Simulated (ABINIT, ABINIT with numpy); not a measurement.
## PbO (Litharge): electron–phonon self-energy of the band edges in ABINIT

How far do phonons shift the band edges of PbO (Litharge), and how fast does the sum over wavevectors converge?

Method: DFT LDA, scalar-relativistic, plane waves, PseudoDojo norm-conserving pseudopotentials, in ABINIT 10.8.3.

The database entry behind the starting cell differs from later determinations by our own check (an axis about 0.4 % long against later determinations), so it need not match the best structure at ambient conditions.

**1. The starting structure**

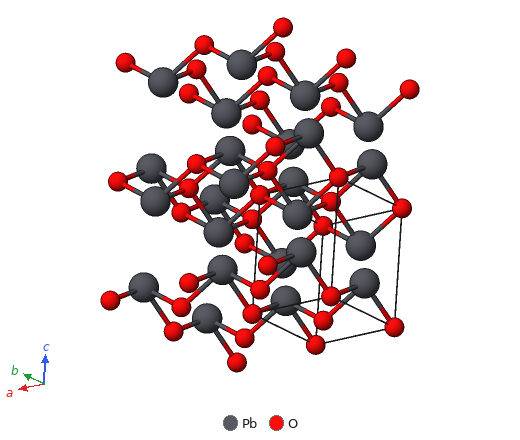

The starting structure, seen from a free direction (lead dark grey, oxygen red). 2×2×2 cells are drawn. Some periodic images of atoms are drawn too.

**2. Ground state**

The ground state, with its potential written out for the Sternheimer part of the self-energy.

File gs.abi:

```
# ground state
tolvrs 1.0d-16
prtden 1
prtwf 1

# basis, mesh and filling
ecut 42.0
ngkpt 6 6 4
nshiftk 1
shiftk 0.0 0.0 0.0
istwfk *1
occopt 1
nband 20
nstep 100
diemac 9.0
prtebands 0
prtgsr 0

# cell and atoms
acell 3*1.0 Angstrom
rprim 
    3.99 0.0 0.0
    0.0 3.99 0.0
    0.0 0.0 5.01
ntypat 2
znucl 82 8
natom 4
typat 1 1 2 2
xred 
    0.0 0.5 0.24
    0.5 0.0 0.76
    0.0 0.0 0.0
    0.5 0.5 0.0
pp_dirpath "./pseudo"
pseudos "Pb.upf, O.upf"

prtpot 1
```

The run is started by

```console
> OMP_NUM_THREADS=1 mpirun -n 8 abinit gs.abi > gs.log
```

Then come: phonons and first-order potentials; bands for the sum, k-mesh 3×3×2; self-energy, k-mesh 3×3×2, fine mesh 3×3×2; self-energy, k-mesh 6×6×4, fine mesh 6×6×4; self-energy, k-mesh 9×9×6, fine mesh 9×9×6; self-energy, k-mesh 12×12×8, fine mesh 12×12×8; bands for the sum, k-mesh 18×18×12; self-energy, k-mesh 18×18×12, fine mesh 18×18×12; self-energy on 18×18×12, no Fröhlich term, k-mesh 18×18×12, fine mesh 18×18×12; convergence with the mesh; self-energy on 3×3×2, no Sternheimer term, sternheimer 0; self-energy on 3×3×2, broadening 100 meV, zcut 0.1 eV.

**Question.** What will these runs give for the zero-point shift of the gap, 18×18×12 wavevectors?

Zero-point motion shifts the gap of PbO (Litharge) by -119 meV on the densest mesh, 11 % of the Kohn–Sham gap, and heating to 300 K adds -80 meV. The cell is of space group P4/nmm, at a pressure of -3 GPa at this level. On the densest mesh the valence top moves by +114 meV and the conduction bottom by -5 meV at 0 K.

```
Kohn–Sham gap                                     : 1.11 eV
zero-point shift of the gap, 3×3×2 wavevectors    : -322 meV on the mass shell, -264 meV linearised
zero-point shift of the gap, 6×6×4 wavevectors    : -229 meV on the mass shell, -160 meV linearised
zero-point shift of the gap, 9×9×6 wavevectors    : -197 meV on the mass shell, -139 meV linearised
zero-point shift of the gap, 12×12×8 wavevectors  : -101 meV on the mass shell, -56 meV linearised
zero-point shift of the gap, 18×18×12 wavevectors : -119 meV on the mass shell, -65 meV linearised
shift at 300 K, densest mesh                      : -199 meV
```

The last refinement of the mesh changed the shift by -18 meV, so the sum is not converged. A quasiparticle weight far from one shows that the linearised equation is unreliable here; the on-shell value is the steadier one. On the 3×3×2, 6×6×4, 9×9×6 and 12×12×8 mesh the band edge falls on another point than on the densest one, so the state is not quite the same. Thermal expansion and anharmonic terms are left out, and cutoffs and meshes are modest. On the mass shell means the self-energy taken at the Kohn–Sham level; linearised means that value times the weight Z. Spin–orbit coupling is left out, which can shift and split bands of the heavier elements.

Measured cost of this study's runs, whether or not they are used above (ABINIT, LDA, PbO, 4 atoms, cutoff 42 Ha), all on 8 MPI ranks of Arm Neoverse V1, shared host:

| run | k-mesh | q-mesh | dense mesh | runs | wall time |
| --- | --- | --- | --- | --- | --- |
| single point | 6×6×4 | – | – | 1 | 44 s |
| phonons and first-order potentials by linear response | 6×6×4 | 3×3×2 | – | 1 | 63 min |
| bands on a mesh | – | – | – | 2 | 11 s to 5.9 min each |
| electron-phonon self-energy | 3×3×2 | 3×3×2 | 3×3×2 | 2 | 6 to 6.1 s each |
| electron-phonon self-energy | 6×6×4 | 3×3×2 | 6×6×4 | 1 | 22 s |
| electron-phonon self-energy | 9×9×6 | 3×3×2 | 9×9×6 | 1 | 83 s |
| electron-phonon self-energy | 12×12×8 | 3×3×2 | 12×12×8 | 1 | 2.5 min |
| electron-phonon self-energy | 18×18×12 | 3×3×2 | 18×18×12 | 2 | 7.4 min each |
| electron-phonon self-energy (altered settings) | 3×3×2 | 3×3×2 | 3×3×2 | 1 | 3.9 s |

Each time is that of one step. Some steps read the files of earlier runs, which need not all be listed here.

[Launcher and loader lines and one remark on files are left out of these logs.]

[Logs are printed without paths, hosts, clocks, repeated set-up lines and the standing remarks that a program may print on its own settings, such as how far it seeks lower states.]

[Hosts, paths, dates, database ids (printed as entryN), source tags and the programs' standing remarks are cut or masked in the printed files.]
